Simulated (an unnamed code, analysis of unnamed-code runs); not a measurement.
# Charge state 0 of Sr_Al in SrAl2S4 (Cccm), part 2 of 2

Wanted: the geometry of Sr_Al at charge 0 in SrAl2S4 (Cccm), and the states that it brings. We take a cell of 56 host atoms with 1 Al taken out and 1 Sr put in.

unnamed code; plane-wave PAW DFT, PBEsol; relaxation and single points of a defect supercell.

So far: The structure; Relaxation, PBEsol.

**2. Relaxation, PBEsol (continued)**

Level of this step: plane-wave PAW DFT, PBEsol; relaxation of all atoms of a defect supercell (unnamed code).

Step by step:

| step | energy less that of the first step (eV) | largest force component (eV/Å) |
| --- | --- | --- |
| 1 | 0.0000 | 4.5393 |
| 2 | -3.1703 | 2.1931 |
| 3 | -4.4298 | 0.8896 |
| 4 | -4.8818 | 0.4512 |
| 5 | -5.0791 | 0.2093 |
| 6 | -5.0884 | 0.4991 |
| 7 | -5.1737 | 0.2296 |
| 8 | -5.1752 | 0.1697 |
| 9 | -5.1834 | 0.2483 |
| 10 | -5.1879 | 0.0634 |
| 11 | -5.1907 | 0.0589 |
| 12 | -5.1911 | 0.0095 |
| 13 | -5.1911 | 0.0095 |

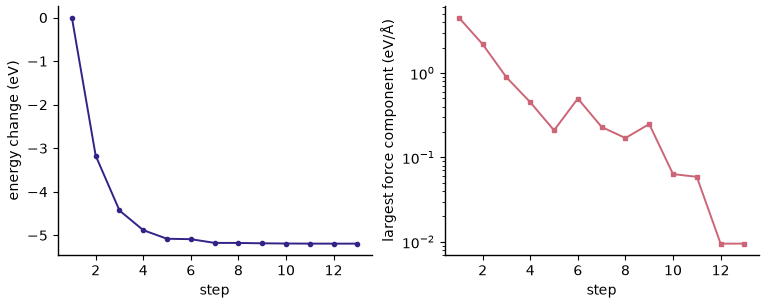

Energy and largest force along the relaxation.

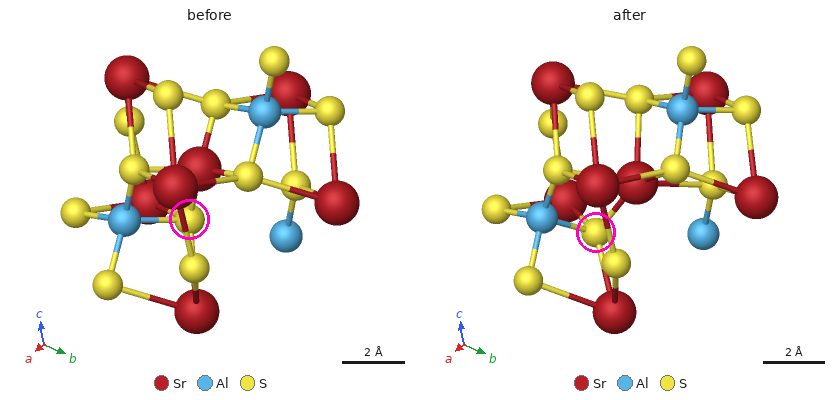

Before and after: the atoms that start within 5 Å of the centre. S31, which moves most, is ringed if it is among them.

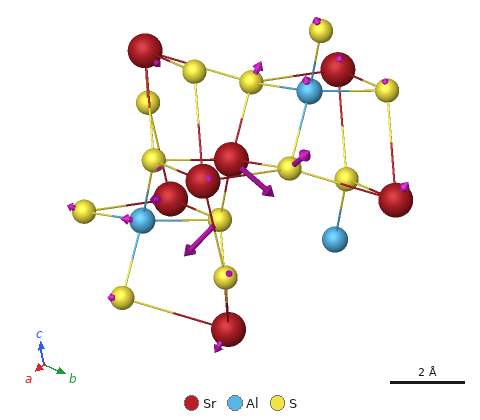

Displacements in the relaxation from the typed sites near the centre, exaggerated, the mean shift taken out; the longest in the cell stands for 0.79 Å.

The atoms that moved most (Å, from the sites as typed, ahead of the random displacement, the mean shift of all atoms taken out):

| atom | dx | dy | dz | length |
| --- | --- | --- | --- | --- |
| S31 | -0.767 | -0.196 | -0.058 | 0.793 |
| Sr12 | 0.061 | -0.725 | 0.287 | 0.783 |
| S48 | 0.438 | 0.242 | 0.207 | 0.542 |
| S54 | 0.212 | 0.071 | -0.079 | 0.237 |
| Sr7 | -0.174 | -0.010 | -0.148 | 0.229 |
| Sr3 | -0.195 | -0.019 | 0.093 | 0.217 |
| Al15 | -0.120 | 0.160 | -0.028 | 0.202 |
| Sr2 | 0.178 | 0.079 | 0.005 | 0.194 |

The largest force component ends at 0.0095 eV/Å, within the tolerance of 0.01 eV/Å. The energy fell by 5.19 eV, counted from the randomly displaced start.

Neighbours of Sr12 at the end:

| atom | distance (Å) |
| --- | --- |
| S31 | 2.661 |
| S48 | 2.700 |
| S54 | 2.797 |
| S28 | 2.911 |
| S26 | 3.010 |
| Al14 | 3.167 |
| Al15 | 3.364 |
| S43 | 3.574 |

**3. Single point**

This run also reports how far each state near the gap is spread, and the spin density at the nuclei.

Input file q0_M1.point/input.yaml:

```yaml
crystal:
  checkpoint: "../q0_M1.relax_smeared.run"
  host: checkpoint
basis:
  ecutwfc: 420
  xc_grid: 2
hamiltonian:
  xc: pbesol
kpoints:
  mp_grid: { grid: [1, 1, 1] }
magnetization:
  spin_polarized: true
  initial_magnetization: 1
  spin_locking: { lock_magnetization: hard }
scf:
  occupations: { method: fermi_dirac, width: 0.01 }
  max_iter: 60
output:
  forces: true
  eigenvalues: true
  charged_corrections:
    epsilon: [5.15, 4.65, 4.64]
    static_epsilon: [9.32, 8.46, 7.92]
    defect_position: [0.618609, 0.381391, 0.619814]
  eigenstates: { localisation: true }
  populations: true
  efg: {}
  band_densities: [{ bands: [v1, v1] }, { bands: [c1, c1] }]
  write_density: true
  write_potential: true
  volumetric_format: npy
checkpoint:
  read: "../q0_M1.relax_smeared.run"
  write: "../q0_M1.point.run"
  compress: false
  write_wavefunctions: false
  write_every: 100000
```

Started as:

```bash
dft run input.yaml --threads 4 --pin off --max-ram 7536MiB --backend cpu --events-out ev --progress --plain --runs-dir out
```

Numbers of over 12 decimals in the logs are rounded to 6 here.

Output:

```text
[...]
crystal.checkpoint: the structure is that of <dir>, a `relax` run, at its step 13: its result, under pbesol at a charge of 0 e; 56 atoms read, 0 with a starting moment; crystal.structure_sha256 for this input is
Sr: output.efg is read without spin–orbit coupling, which moves field gradients at and beside such atoms by some per cent and up to a factor of two; PAW files take it under magnetization.noncollinear and magnetization.spin_orbit
[...]
Crystal: 56 atoms, lattice volume = 1277.713 Å³
Basis set: ecut = 420 eV, 24919 PW (Γ), exchange–correlation on 200×162×160 points (8 copies of the dense FFT grid, shifted against one another)
Bands: 220, of which v1, the nominal top of the filled ones, is band 164 counted from 1 (163 counted from 0)
Symmetry: 1 space group operations
[...]
k-points: 1
[...]
Starting moments: Σ|m| = 1 μB on 56 of 56 sites; this step starts from the density that it was given
[...]
SCF iter   1: F=—  HF=-67695.892041 eV  |F-HF|=—  |Δ(HF+E_count)|=         —  Δρ=3.82e-7 (↑3.44e-7 ↓3.82e-7)  dr2=9.48e-9  dr2_m=9.46e-11  M=1.000 μB ∫|m|=1.091 μB  β_m=0.30  ethr=9.18e-12  ⟨swp⟩=5.0  Hψ=1084  notcnv=0
[...]
spin=Collinear: Resta preconditioning applied to the charge; magnetization (m = ρ↑ − ρ↓) channel mixes plain (no charge-response kernel on spin).
SCF iter   2: F=-67695.892041 eV  HF=-67695.892041 eV  |F-HF|=6.33e-9  |Δ(HF+E_count)|=   3.26e-9  Δρ=2.77e-7 (↑2.69e-7 ↓2.77e-7)  dr2=5.31e-9  dr2_m=2.97e-11  M=1.000 μB ∫|m|=1.091 μB  ethr=2.90e-12  ⟨swp⟩=7.0  Hψ=2028  notcnv=0
SCF 1 converged in 2 iterations: F = -67695.892041 eV  dr2 = 5.31e-9
[...]
SCF converged after 2 iterations
Magnetization: 1.0000 μB (164.0000 up, 163.0000 down)
Absolute magnetization: 1.0891 μB (∫|ρ↑−ρ↓|, with the PAW one-centre terms)
[...]
Per-site moments (μB) at R_I (Å): [(2.496155170745491e-6, 1.249285), (0.000182098, 1.244298), (0.000516854, 1.219246), [... 53 left out ...]
Free energy (F): -67695.892041 eV
[...]
Internal energy: -67695.892041 eV  (E = F + TS)
E sigma→0 (E₀):  -67695.892041 eV
Fermi energy:    5.063561 (↑ 6.584705, ↓ 5.030050) eV
[...]
--- Forces (eV/Å), atoms counted from 1 ---
  atom   1  Sr    -0.00084897    -0.00001155     0.00032799
  atom   2  Sr     0.00135097     0.00137373     0.00106430
  [... 1 atom left out ...]
  atom   4  Sr    -0.00003017     0.00151320    -0.00022542
  [... 3 atoms left out ...]
  atom   8  Sr    -0.00005043    -0.00130992    -0.00051632
  [... 3 atoms left out ...]
  atom  12  Sr     0.00277655     0.00263294    -0.00045280
  [... 1 atom left out ...]
  atom  14  Al    -0.00883656    -0.00489780     0.00194008
  atom  15  Al     0.00311468     0.00048371     0.00170509
  [... 10 atoms left out ...]
  atom  26  S     -0.00408632    -0.00242271    -0.00000877
  [... 1 atom left out ...]
  atom  28  S     -0.00397478    -0.00222324    -0.00040886
  [... 2 atoms left out ...]
  atom  31  S      0.00452037     0.00193472    -0.00030220
  [... 16 atoms left out ...]
  atom  48  S     -0.00248014    -0.00038061    -0.00196491
  [... 5 atoms left out ...]
  atom  54  S      0.00135200     0.00067784    -0.00010468
  [... 2 atoms left out ...]
  max |Σ_I F_I| component: 1.77e-5 eV/Å
--- PAW observables at the nuclei: V_zz in 10²¹ V/m², potentials from the cell's mean, atoms counted from 1 ---
  [... 6 lines on atoms farther from the defect left out ...]
  atom   4  Sr V_zz =    +2.679415   η = 0.8560   by run symmetry: allowed
            electrostatic potential = -5506.528772 V   contact ρ = 400380.391702 e/Å³   contact ρ_s (e/Å³): all electrons -0.021637, valence -0.021516
  [... 6 lines on atoms farther from the defect left out ...]
  atom   8  Sr V_zz =    +2.815778   η = 0.7468   by run symmetry: allowed
[...]
atom  12  Sr V_zz =    -5.460440   η = 0.3447   by run symmetry: allowed
[...]
atom  14  Al V_zz =    +2.036458   η = 0.4582   by run symmetry: allowed
[...]
atom  15  Al V_zz =    -2.448355   η = 0.6196   by run symmetry: allowed
[...]
atom  26  S  V_zz =    -5.463718   η = 0.4825   by run symmetry: allowed
[...]
atom  28  S  V_zz =    +7.761782   η = 0.0632   by run symmetry: allowed
[...]
atom  31  S  V_zz =   +11.383500   η = 0.4247   by run symmetry: allowed
[...]
atom  48  S  V_zz =    +4.842890   η = 0.8217   by run symmetry: allowed
[...]
atom  54  S  V_zz =    +6.095989   η = 0.7460   by run symmetry: allowed
[...]
--- Band table (eV) ---
[...]
--- Löwdin populations: 56 sites ---
  site symbol       q [e]    m [muB]
     0     Sr      8.3074    -0.0001
     1     Sr      8.3210    -0.0002
  [... 1 atom left out ...]
     3     Sr      8.3294    -0.0004
  [... 3 atoms left out ...]
     7     Sr      8.3254    -0.0003
  [... 3 atoms left out ...]
    11     Sr      8.3212     0.0102
  [... 1 atom left out ...]
    13     Al      2.5534    -0.0014
    14     Al      2.5149    -0.0071
  [... 10 atoms left out ...]
    25      S      6.6521     0.0007
  [... 1 atom left out ...]
    27      S      6.7971     0.0399
  [... 2 atoms left out ...]
    30      S      6.6661     0.4082
  [... 16 atoms left out ...]
    47      S      6.7897     0.1058
  [... 5 atoms left out ...]
    53      S      6.8282     0.0210
  [... 2 atoms left out ...]
  spilling = 0.012852 (of n_electrons = 327.000000)
--- Band densities, each state counted as filled ---
  window                                       electrons  max residual (eV)  cut levels
  bands: [v1, v1]                    1.000000 + 1.000000             9.4e-6           0
  bands: [c1, c1]                    1.000000 + 1.000000             2.2e-5           0
```

The job ended after 18 s (4 threads of Arm Neoverse V1, shared host; peak memory 1.9 GiB).

States next to the filling edge at the first k-point, on the run's own zero (eigenstates.tsv). The participation number counts the atoms that a state is spread over, of 56; bands count from 0.

| spin | band | energy (eV) | occupation | participation | largest share on | share |
| --- | --- | --- | --- | --- | --- | --- |
| down | 157 | 4.438 | 1.00 | 29.0 | S48 | 0.09 |
| down | 158 | 4.467 | 1.00 | 26.6 | S45 | 0.08 |
| down | 159 | 4.517 | 1.00 | 15.8 | S54 | 0.20 |
| down | 160 | 4.556 | 1.00 | 19.9 | S35 | 0.07 |
| down | 161 | 4.761 | 1.00 | 11.1 | S28 | 0.20 |
| down | 162 | 4.821 | 1.00 | 9.2 | S48 | 0.23 |
| down | 163 | 5.240 | 0.00 | 5.8 | S31 | 0.34 |
| down | 164 | 8.288 | 0.00 | 29.3 | Sr2 | 0.10 |
| down | 165 | 8.400 | 0.00 | 37.3 | Sr6 | 0.07 |
| down | 166 | 8.611 | 0.00 | 37.9 | Al13 | 0.06 |
| down | 167 | 8.761 | 0.00 | 31.1 | Al24 | 0.06 |
| up | 158 | 4.437 | 1.00 | 28.7 | S54 | 0.07 |
| up | 159 | 4.500 | 1.00 | 19.1 | S54 | 0.17 |
| up | 160 | 4.553 | 1.00 | 19.2 | S35 | 0.07 |
| up | 161 | 4.731 | 1.00 | 12.5 | S28 | 0.19 |
| up | 162 | 4.772 | 1.00 | 11.1 | S54 | 0.24 |
| up | 163 | 4.888 | 1.00 | 9.6 | S31 | 0.20 |
| up | 164 | 8.282 | 0.00 | 29.0 | Sr2 | 0.10 |
| up | 165 | 8.390 | 0.00 | 37.1 | Sr6 | 0.07 |
| up | 166 | 8.607 | 0.00 | 38.2 | Al13 | 0.06 |
| up | 167 | 8.756 | 0.00 | 31.6 | Al24 | 0.05 |
| up | 168 | 8.848 | 0.00 | 47.4 | Al11 | 0.04 |

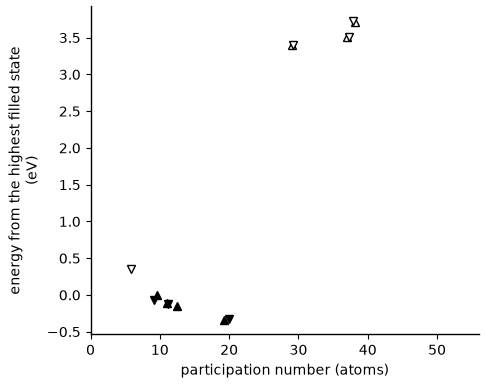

States next to the filling edge at the first k-point: energy against spread. Filled marks are occupied, open marks empty; triangles up and down are the spins.

Under PBEsol at the zone centre alone, the highest filled state is spin up, spread over 10 of 56 atoms, and the lowest empty one, 0.35 eV above it, is spin down, spread over 6 of 56 atoms.

Valence electrons by atom (Löwdin), nearest atoms first, with the excess over far atoms of the same element, which can also hold differences between inequivalent host sites (the log counts sites from 0):

| atom | distance from the centre (Å) | electrons | excess |
| --- | --- | --- | --- |
| Sr12 | 0.78 | 8.321 | 0.014 |
| S28 | 2.26 | 6.797 | 0.243 |
| S54 | 2.47 | 6.828 | 0.274 |
| S48 | 2.74 | 6.790 | 0.235 |
| S31 | 2.96 | 6.666 | 0.112 |
| Al14 | 3.04 | 2.553 | 0.099 |
| Al15 | 3.12 | 2.515 | 0.061 |
| Sr8 | 3.62 | 8.325 | 0.018 |

The largest moments in the atoms' spheres: S31 0.25, S27 0.14, S48 0.06, S32 0.03, Al16 0.03, Sr12 0.02 μB.

Isotropic hyperfine couplings from the contact spin densities (Fermi contact term with core polarisation, no dipolar part), the largest:

| atom | isotope | distance from the centre (Å) | contact spin density (e/Å³) | A (MHz) |
| --- | --- | --- | --- | --- |
| S27 | 33S | 5.58 | 1.84 | 93.7 |
| Al16 | 27Al | 5.33 | 0.389 | 67.2 |
| S31 | 33S | 2.96 | 0.865 | 44.0 |
| Al15 | 27Al | 3.12 | -0.0598 | -10.3 |
| Al18 | 27Al | 5.11 | 0.0218 | 3.8 |
| S48 | 33S | 2.74 | 0.0625 | 3.2 |
| Al14 | 27Al | 3.04 | -0.0175 | -3.0 |
| S42 | 33S | 5.80 | 0.0454 | 2.3 |
| Sr12 | 87Sr | 0.78 | 0.0761 | -2.2 |
| Al11 | 27Al | 5.96 | 0.0124 | 2.1 |

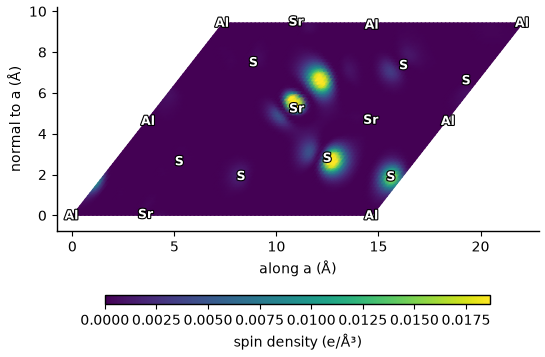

Spin density in the ab plane at fractional z = 0.620, through the centre, with atoms of Sr and Al and S within 0.45 Å of it.

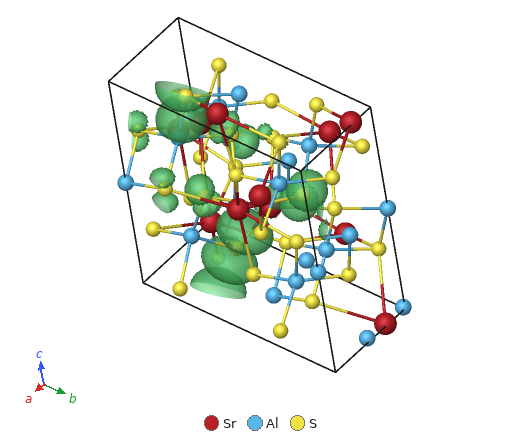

Surface of spin density = 0.0076 e/Å³, which holds about 70 % of the integral of its size. Bonds to atoms that aren't drawn are left out.

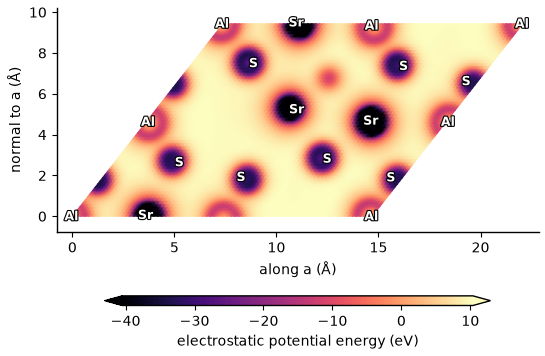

Electrostatic potential energy in the ab plane at fractional z = 0.620, through the centre, with atoms of Sr and Al and S within 0.45 Å of it. With pseudopotentials it is smooth inside the atoms' cores, unlike the true potential.

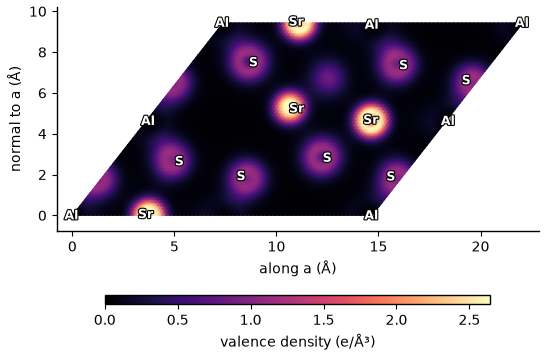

Valence density in the ab plane at fractional z = 0.620, through the centre, with atoms of Sr and Al and S within 0.45 Å of it. It is the smooth field of the valence electrons, not physical close to the nuclei.

From the caveats of place-levels on the PBEsol run of this state at the zone centre alone, each cut to its opening words:

- charge 0 (1 μB): its only k-point is the zone centre, where a defect's energies can be off by tenths of an eV or more
- charge 0 (1 μB): its displacements don't fall off away from the defect: farther atoms stand 0.039 Å off the host's places
- charge 0 (1 μB): flagged: stability check not made

**4. Outcome**

```yaml
charge: 0
total_moment: 1.00 μB, locked in the input
energy_gained_in_the_first_finished_relaxation_of_this_state_as_set_up: 5.19 eV, from the randomly displaced start
largest_displacement_from_the_ideal_sites: 0.79 Å
neighbours_of_sr12: S 2.66, S 2.70, S 2.80, S 2.91, S 3.01, Al 3.17 Å
move_of_sr12_off_its_site: 0.78 Å
highest_filled_state_at_the_first_k_point: spin up, spread over 10 of 56 atoms
lowest_empty_state_at_the_first_k_point: 0.35 eV above it, spin down, spread over 6 of 56 atoms
largest_moment_in_an_atom_s_sphere: 0.25 μB on S31
largest_contact_hyperfine_coupling: 94 MHz (33S, S27)
```

In words: At charge 0 the cell relaxes by 5.19 eV from its start (a figure that depends in part on that start) in its first finished relaxation; after the last one (PBEsol) atoms stand up to 0.79 Å from the ideal sites; at the first k-point the highest filled state is spread over 10 of 56 atoms and the lowest empty one lies 0.35 eV above it. place-levels (PBEsol) holds charge 0 at 1 μB, and puts (0/−1) at 0.73 eV above the valence top, with a gap of 3.80 eV. The energy fell by 5.191 eV from the randomly displaced start; against the sites as typed, S31 ends farthest off, by 0.79 Å, once the mean shift is taken out. Sr12 ends 0.78 Å from where it was put, so the defect's name tells the start alone. What this leaves open: sampling at the zone centre alone can move energies of charged and open-shell states by tenths of an eV or more in cells of this size; PBEsol makes the gap too small and tends to spread out bound carriers.

[Logs are printed without paths, hosts, clocks, repeated set-up lines and the standing remarks that a program may print on its own settings, such as how far it seeks lower states.]

[Hosts, paths, dates, database ids (printed as entryN), source tags and the programs' standing remarks are cut or masked in the printed files.]

[A defect's name tells the site on which it was built; relaxed atoms can leave that site.]

[For some hosts the program warned that the k-mesh of the response run may be too coarse for force constants and the static dielectric constant; such warnings are not shown here.]
